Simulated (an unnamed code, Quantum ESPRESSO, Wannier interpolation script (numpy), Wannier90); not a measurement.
# MnSe: intrinsic Hall effects, part 2 of 3

Aim: the intrinsic anomalous Hall and Nernst conductivities of MnSe, and how far they are converged.

Quantum ESPRESSO and Wannier90; PBE, plane waves, spinors with spin–orbit coupling; Wannier interpolation.

So far. Step 2 (The state with spin–orbit coupling): The run ends ferromagnetic, in the typed pattern.

The database entry behind the starting cell is an old determination (1938), so it need not match the best structure at ambient conditions.

## 7. Check of the interpolation

Level of this step: PBE plane-wave DFT on spinors with spin-orbit coupling, PseudoDojo norm-conserving fully relativistic potentials; Wannier interpolation (Wannier90).

Before any sum the model is held against the path.

File w.win:

```
(the same file with)
geninterp = true
```

Run with:

```console
$ OMP_NUM_THREADS=1 postw90.x w > geninterp.out
```

The log of the run:

```text
[excerpt: banners, tables of k-points and intermediate centres left out]
                                    SYSTEM
                                    ------
                              Lattice Vectors (Ang)
                    a_1     0.000000   2.910000   2.910000
                    a_2     2.910000   0.000000   2.910000
                    a_3     2.910000   2.910000   0.000000
                   Unit Cell Volume:      49.28434  (Ang^3)
                        Reciprocal-Space Vectors (Ang^-1)
                    b_1    -1.079585   1.079585   1.079585
                    b_2     1.079585  -1.079585   1.079585
                    b_3     1.079585   1.079585  -1.079585
 *----------------------------------------------------------------------------*
 |   Site       Fractional Coordinate          Cartesian Coordinate (Ang)     |
 +----------------------------------------------------------------------------+
 | mn   1   0.00000   0.00000   0.00000   |    0.00000   0.00000   0.00000    |
 | se   1   0.25000   0.25000   0.25000   |    1.45500   1.45500   1.45500    |
 *----------------------------------------------------------------------------*
 *-------------------------------- POSTW90 -----------------------------------*
 |  Number of Wannier Functions               :                20             |
 |  Number of electrons per state             :                 1             |
 |  Scissor shift applied to conduction bands :             0.000             |
 |  Number of valence bands                   :       not defined             |
 |  Fermi energy (eV)                         :             0.000             |
 |  Output verbosity (1=low, 5=high)          :                 1             |
 |  Timing Level (1=low, 5=high)              :                 1             |
[... cut ...]
 |  Global interpolation k-points defined     :                 F             |
 *----------------------------------------------------------------------------*
 *----------------------------------------------------------------------------*
 *------------------------Generic Band Interpolation--------------------------*
 |  Compute Properties at given k-points      :                 T             |
 |  Calculate band gradients                  :                 F             |
 |  Write data into a single file             :                 T             |
 *----------------------------------------------------------------------------*
 *---------------------------------- K-MESH ----------------------------------*
 +----------------------------------------------------------------------------+
 |                    Distance to Nearest-Neighbour Shells                    |
 |                    ------------------------------------                    |
 |          Shell             Distance (Ang^-1)          Multiplicity         |
 |          -----             -----------------          ------------         |
 +----------------------------------------------------------------------------+
 | The b-vectors are chosen automatically                                     |
 | The following shells are used:                       1                     |
 +----------------------------------------------------------------------------+
 |                        Shell   # Nearest-Neighbours                        |
 |                        -----   --------------------                        |
 |                          1               8                                 |
 +----------------------------------------------------------------------------+
 | Completeness relation is fully satisfied [Eq. (B1), PRB 56, 12847 (1997)]  |
 +----------------------------------------------------------------------------+
 |                  b_k Vectors (Ang^-1) and Weights (Ang^2)                  |
 |                  ----------------------------------------                  |
 |            No.         b_k(x)      b_k(y)      b_k(z)        w_b           |
 |            ---        --------------------------------     --------        |
 +----------------------------------------------------------------------------+
 |                           b_k Directions (Ang^-1)                          |
 |                           -----------------------                          |
 |            No.           x           y           z                         |
 |            ---        --------------------------------                     |
 +----------------------------------------------------------------------------+
 Reading restart information from file w.chk :
 written on   at 20:31:03 ... done
 *---------------------------------------------------------------------------*
 |                      Generic Band Interpolation routines                  |
 *---------------------------------------------------------------------------*
 |                                All done.                                  |
 *---------------------------------------------------------------------------*
 *===========================================================================*
 *===========================================================================*
 All done: postw90 exiting
```

Wannier model against the run's bands. Electronic bands along the path, in eV, zero at the Fermi level; # counts the bands kept:

```tsv
point	#8	#9	#10	#11	#12	#13	#14	#15
Γ	-2.91	0.15	0.24	0.33	0.65	0.82	0.83	1.58
X	-3.12	-2.95	-2.26	-2.26	0.02	0.78	1.16	1.23
U	-3.04	-3.00	-2.52	-1.77	0.05	0.83	0.88	1.51
K	-3.05	-2.97	-2.51	-1.76	0.06	0.87	0.88	1.48
Γ	-2.91	0.15	0.24	0.33	0.65	0.82	0.83	1.58
L	-3.01	-2.90	-0.84	-0.76	0.81	0.91	0.94	1.99
```

The same for DFT:

```tsv
point	#8	#9	#10	#11	#12	#13	#14	#15
Γ	-2.91	0.15	0.24	0.33	0.65	0.82	0.83	1.58
X	-3.12	-2.95	-2.26	-2.26	0.02	0.78	1.16	1.23
U	-3.04	-3.01	-2.51	-1.77	0.10	0.81	0.88	1.50
K	-3.05	-3.00	-2.50	-1.76	0.11	0.83	0.89	1.47
Γ	-2.91	0.15	0.24	0.33	0.65	0.82	0.83	1.58
L	-3.01	-2.90	-0.84	-0.76	0.81	0.91	0.94	1.99
```

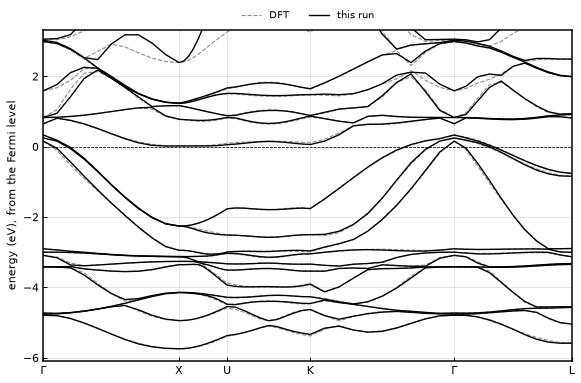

Electronic bands along the path; dashed: DFT.

This step gave:

| Item | Value |
| --- | --- |
| miss along the path near the Fermi energy, r.m.s. | 0.0238 eV |
| miss along the path near the Fermi energy, largest | 0.2149 eV |

## 8. Hall conductivity by postw90

postw90 sums the same curvature point by point at zero temperature, here on a coarse mesh as a check of size and sign.

File w.win:

```
(the same file with)
berry = true
berry_task = ahc
berry_kmesh = 20 20 20
berry_curv_adpt_kmesh = 3
berry_curv_adpt_kmesh_thresh = 200
fermi_energy_min = 7.6248
fermi_energy_max = 9.6248
fermi_energy_step = 0.1
```

Run with:

```console
$ OMP_NUM_THREADS=1 mpirun -n 2 postw90.x w > ahc.out
```

The log of the run:

```text
[excerpt: banners, tables of k-points and intermediate centres left out]
                                    SYSTEM
                                    ------
                              Lattice Vectors (Ang)
                    a_1     0.000000   2.910000   2.910000
                    a_2     2.910000   0.000000   2.910000
                    a_3     2.910000   2.910000   0.000000
                   Unit Cell Volume:      49.28434  (Ang^3)
                        Reciprocal-Space Vectors (Ang^-1)
                    b_1    -1.079585   1.079585   1.079585
                    b_2     1.079585  -1.079585   1.079585
                    b_3     1.079585   1.079585  -1.079585
 *----------------------------------------------------------------------------*
 |   Site       Fractional Coordinate          Cartesian Coordinate (Ang)     |
 +----------------------------------------------------------------------------+
 | mn   1   0.00000   0.00000   0.00000   |    0.00000   0.00000   0.00000    |
 | se   1   0.25000   0.25000   0.25000   |    1.45500   1.45500   1.45500    |
 *----------------------------------------------------------------------------*
 *-------------------------------- POSTW90 -----------------------------------*
 |  Number of Wannier Functions               :                20             |
 |  Number of electrons per state             :                 1             |
 |  Scissor shift applied to conduction bands :             0.000             |
 |  Number of valence bands                   :       not defined             |
 |  Fermi energy     :      21 steps from    7.625 to    9.625 eV             |
 |  Output verbosity (1=low, 5=high)          :                 1             |
 |  Timing Level (1=low, 5=high)              :                 1             |
[... cut ...]
 ==========     6.9340   -18.5263     7.7145
 Fermi energy (ev):    8.6248
  Points triggering refinement:    7( 0.09%)
 AHC (S/cm)       x          y          z
 ==========     3.7409   -12.0227    15.2543
 Fermi energy (ev):    8.7248
  Points triggering refinement:    1( 0.01%)
 AHC (S/cm)       x          y          z
 ==========   -13.5775   -82.9187    22.2547
 Fermi energy (ev):    8.8248
  Points triggering refinement:    0( 0.00%)
 AHC (S/cm)       x          y          z
 ==========     5.8447   -88.6648     7.2482
 Fermi energy (ev):    8.9248
  Points triggering refinement:    0( 0.00%)
 AHC (S/cm)       x          y          z
 ==========     0.3651   -67.4374     3.3350
 Fermi energy (ev):    9.0248
  Points triggering refinement:    0( 0.00%)
 AHC (S/cm)       x          y          z
 ==========    -2.3757  -104.4284    -1.1945
 Fermi energy (ev):    9.1248
  Points triggering refinement:    0( 0.00%)
 AHC (S/cm)       x          y          z
 ==========    -1.6921  -161.7465     0.0072
 Fermi energy (ev):    9.2248
  Points triggering refinement:    0( 0.00%)
 AHC (S/cm)       x          y          z
 ==========    -3.5895  -254.1070    -0.9681
 Fermi energy (ev):    9.3248
  Points triggering refinement:   14( 0.17%)
 AHC (S/cm)       x          y          z
 ==========     3.4209  -566.4816    18.5279
 Fermi energy (ev):    9.4248
  Points triggering refinement:    6( 0.07%)
 AHC (S/cm)       x          y          z
 ==========     5.4188  -289.3660   -29.0929
 Fermi energy (ev):    9.5248
  Points triggering refinement:   15( 0.19%)
 AHC (S/cm)       x          y          z
 ==========   -54.7799  -260.4616   -81.8313
 Fermi energy (ev):    9.6248
  Points triggering refinement:    0( 0.00%)
 AHC (S/cm)       x          y          z
 ==========     4.2288   321.4279    -5.1261
 *===========================================================================*
 *===========================================================================*
 All done: postw90 exiting
```

T = 0 K, mesh [20, 20, 20]. The anomalous Hall conductivity by shift of the Fermi energy, zero at the Fermi energy typed for the model:

```tsv
shift of the Fermi energy (eV)	yz (S/cm)	zx (S/cm)	xy (S/cm)
-1.000	-6.2	-313	-18.8
-0.900	42.1	-334	-13.4
-0.800	9.8	-176	-8.5
-0.700	-11.6	-45.5	12.3
-0.600	3	-19.3	4.5
-0.500	12.8	-31.3	-4.3
-0.400	8.5	-18.7	5
-0.300	1.4	7	2.9
-0.200	-0.2	-53.1	10.7
-0.100	6.9	-18.5	7.7
0.000	3.7	-12	15.3
0.100	-13.6	-82.9	22.3
0.200	5.8	-88.7	7.2
0.300	0.4	-67.4	3.3
0.400	-2.4	-104	-1.2
0.500	-1.7	-162	0
0.600	-3.6	-254	-1
0.700	3.4	-566	18.5
0.800	5.4	-289	-29.1
0.900	-54.8	-260	-81.8
1.000	4.2	321	-5.1
```

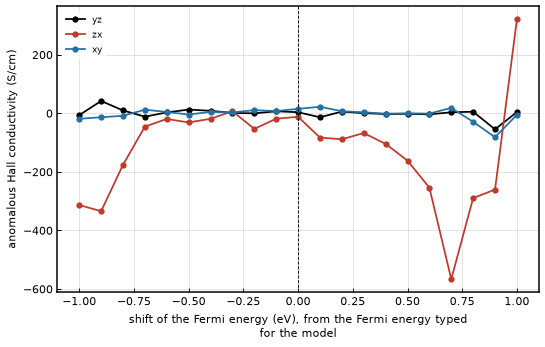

Anomalous Hall conductivity, plotted against shift of the Fermi energy.

The scan is centred on the Fermi energy typed for the model. At zero temperature and on this coarse mesh it is a rough check: at zero shift it gives (4, -12, 15) S/cm, and the dense sum at 300 K, made further on, gives (0, -29, 0) at a Fermi energy moved by +20 meV.

## 9. Interpolation on dense meshes

The Berry curvature peaks sharply where spin–orbit coupling splits states near the Fermi energy, so the sum is repeated on finer meshes, and a temperature smooths the occupation step.

A script takes Wannier90's subspace and gauge as they are, with no iterations of its own, and reads the exact spin matrices. Pairs of states closer than 0.02 eV are damped in the spin and orbital sums (the key broadening serves the optics alone). Meshes are rounded to multiples of the Wannier mesh, and the results are averaged over the point group, which imposes its zeros and equalities. Vectors are given as (σ_yz, σ_zx, σ_xy). The axis is that of the majority spin, which the programs print as a positive magnetization (up less down electrons); the magnetic moment of electrons points against their spin, so papers that count along it give the other sign.

File berry.in:

```
seed = w
model = wannier90
reduce_mesh = true
fermi_energy = 8.62477
temperature = 300
threads = 2
electrons = 13
moments = 0.000 4.225 0.000  0.000 0.094 0.000
meshes = 24 24 24  48 48 48  76 76 76
outer_window = -5.56 19.22
frozen_window = -5.56 11.56
broadening = 0.2
plane = -0.5 -0.5 -0.0  1 0 0  0 1 0
plane_points = 61
node_window = 0.2
node_mesh = 14
```

Run with:

```console
$ python berry.py berry.in
```

The log of the run:

```text
Wannier interpolation of Berry-phase quantities

 bands 32, functions 20, k-points 64 (4 4 4), neighbours 8
 states in the outer window: 26 to 31; frozen: 17 to 19
 subspace: Omega_I = 23.7625 A^2 [...]; least singular value of the projections 1.81e-10; [...]; share on the trial orbitals 0.9670
 total spread 33.0804 A^2
   n      centre (A)                     spread (A^2)
   1   -0.0152   -0.0274   -0.0004     4.1643
   2    0.0626   -0.0098    0.0077     4.4179
   3    0.0002    0.0000    0.0000     0.7730
   4   -0.0002    0.0000    0.0000     0.7826
   5    0.0001    0.0000    0.0000     0.8283
   6    0.0000    0.0000    0.0000     0.8283
[...]
sums are averaged over 8 operations of the point group (4 with time reversal)
 Fermi level of the model for 13 electrons at 300 K: 8.6446 eV (+20 meV from the typed one)
 model ready after 3 s

 anomalous Hall conductivity at the Fermi level (S/cm)
   mesh            T = 0: yz          zx          xy    |  T: yz          zx          xy       seconds   points summed
   24   24   24          0.0       -21.7         0.0  |         0.0       -30.7         0.0       3.9     13824
   48   48   48          0.0       -15.4         0.0  |         0.0       -28.5         0.0       4.8     16768
   76   76   76          0.0       -23.4         0.0  |         0.0       -28.8         0.0      17.3     61120
 mesh 24 24 24: spin Hall z:xy x:yz y:zx       5.6       1.4      10.6; orbital     -63.5      12.4      -9.0; Nernst   0.000   0.329   0.000
 mesh 48 48 48: spin Hall z:xy x:yz y:zx       5.7       1.1       9.7; orbital     -62.6      12.5      -9.3; Nernst   0.000   0.297   0.000
 mesh 76 76 76: spin Hall z:xy x:yz y:zx       5.7       1.1       9.7; orbital     -62.8      12.7      -9.2; Nernst   0.000   0.309   0.000
 largest part removed by the averaging on the shifted mesh 24 24 24 (noise of model and mesh): ahc 3, shc 3, ohc 12

 at the Fermi level, T = 300 K: states below 13.000, density of states 0.997 /eV a cell
 anomalous Nernst conductivity yz zx xy (A/(m K)):     0.000     0.309     0.000
 plasma energies xx yy zz (eV):    1.162    1.177    1.162
 spin moment of the model (muB):    0.000    4.937    0.000
 orbital moment about the atoms (muB):   0.0000   0.0191   0.0000
 spin Hall conductivity ((hbar/e) S/cm); rows current, columns field
   x         0.0        0.0        0.0
             0.0        0.0        1.1
             0.0       -5.7        0.0
   y         0.0        0.0       -9.7
             0.0        0.0        0.0
             9.7        0.0        0.0
   z         0.0        5.7        0.0
            -1.1        0.0        0.0
             0.0        0.0        0.0
 orbital (atom-centred) Hall conductivity ((hbar/e) S/cm); rows current, columns field
   x         0.0        0.0        0.0
             0.0        0.0       12.7
             0.0       62.8        0.0
   y         0.0        0.0        9.2
             0.0        0.0        0.0
            -9.2        0.0        0.0
   z         0.0      -62.8        0.0
           -12.7        0.0        0.0
             0.0        0.0        0.0
 Berry curvature dipole D_ab:  -0.0007   0.0000   0.0000   0.0000   0.0000   0.0000   0.0000   0.0000   0.0007

[...]
curvature map on 61 x 61 points: largest |Omega| x y z (A^2)      154.5      152.6      372.1

 touching points of neighbouring bands within 0.2 eV: 1 found (0 s; the search isn't exhaustive)
    k (fractional)              lower band  E-EF (eV)  Chern number
   0.0289   0.0002   0.0287       11       0.112       -1

 done after 31 s
```

Wall time 31 s (2 threads); peak memory 0.16 GiB; 60 s of CPU time.

The model follows the run's bands within 1.5 eV of the Fermi energy to 24 meV r.m.s. and 215 meV at worst, inside the 50 and 400 meV that were set as limits.

On the meshes from coarse to fine the Hall conductivity along the spin axis at 300 K reads -31, -28 and -29 S/cm. The value is small.

On the meshes from coarse to fine the spin Hall component y:zx at 300 K reads 11, 10 and 10 (hbar/e) S/cm. The value is small.

T = 300 K, mesh [76, 76, 76]. Table of anomalous Hall conductivity, zx by shift of the Fermi energy, zero at the neutral filling:

```tsv
shift of the Fermi energy (eV)	anomalous Hall conductivity, zx (S/cm)
-1.50	-124
-1.25	-255
-1.00	-396
-0.75	-76.2
-0.50	5.6
-0.25	4.8
0.00	-28.8
0.25	-90
0.50	-190
0.75	-521
1.00	486
1.25	82.3
1.50	313
```

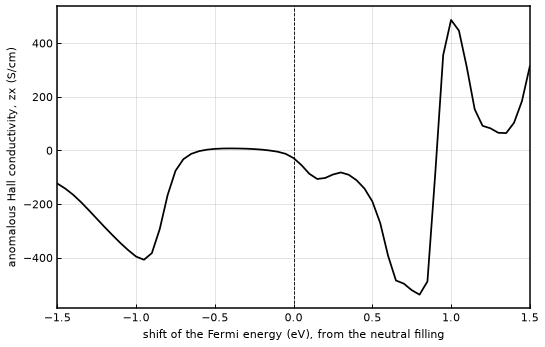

Anomalous Hall conductivity, zx, plotted against shift of the Fermi energy.

T = 300 K, mesh [76, 76, 76]. Spin Hall conductivity, y:zx against shift of the Fermi energy, zero at the neutral filling:

```tsv
shift of the Fermi energy (eV)	spin Hall conductivity, y:zx ((hbar/e) S/cm)
-1.50	64.4
-1.25	124
-1.00	197
-0.75	42.3
-0.50	1.5
-0.25	1.4
0.00	9.70
0.25	-12.2
0.50	-92.4
0.75	-211
1.00	216
1.25	39.6
1.50	97.1
```

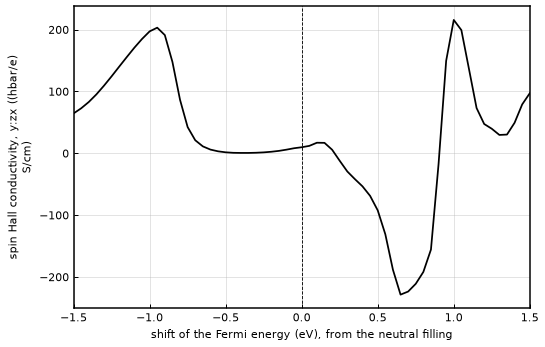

Spin Hall conductivity, y:zx against shift of the Fermi energy.

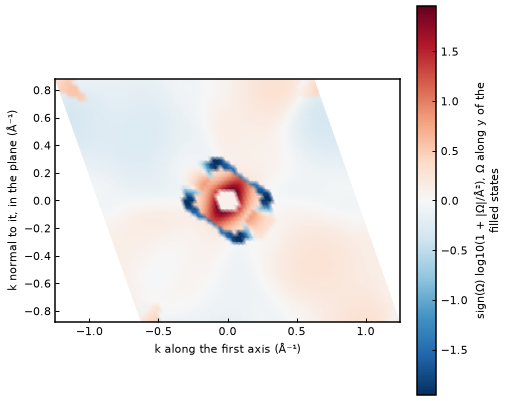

Sign(Ω) log10(1 + |Ω|/Å²), Ω along y of the filled states over k along [1.0, 0.0, 0.0] and k along [0.0, 1.0, 0.0].

Touching points found near the Fermi energy:

```tsv
k1	k2	k3	lower band of the model	E - EF (eV)	Chern number (0: line or unresolved)
0.0289	2.00e-4	0.0287	11	0.112	-1
```

(Part 2 of 3 ends here.)

[Logs and program files are shortened in this print: banners, set-up blocks, solver, clock and traceback lines can be left out without a mark of their own.]

[Logs are printed without paths, hosts, clocks, repeated set-up lines and the standing remarks that a program may print on its own settings, such as how far it seeks lower states.]

[Hosts, paths, dates, database ids (printed as entryN), source tags and the programs' standing remarks are cut or masked in the printed files.]

[Where a cell is said to come from a database of computed structures, the database is the Materials Project.]

[Lattice constants of own cells that a recipe calls measured were typed without a cited source.]

[This study's Quantum ESPRESSO runs used version 7.5.]
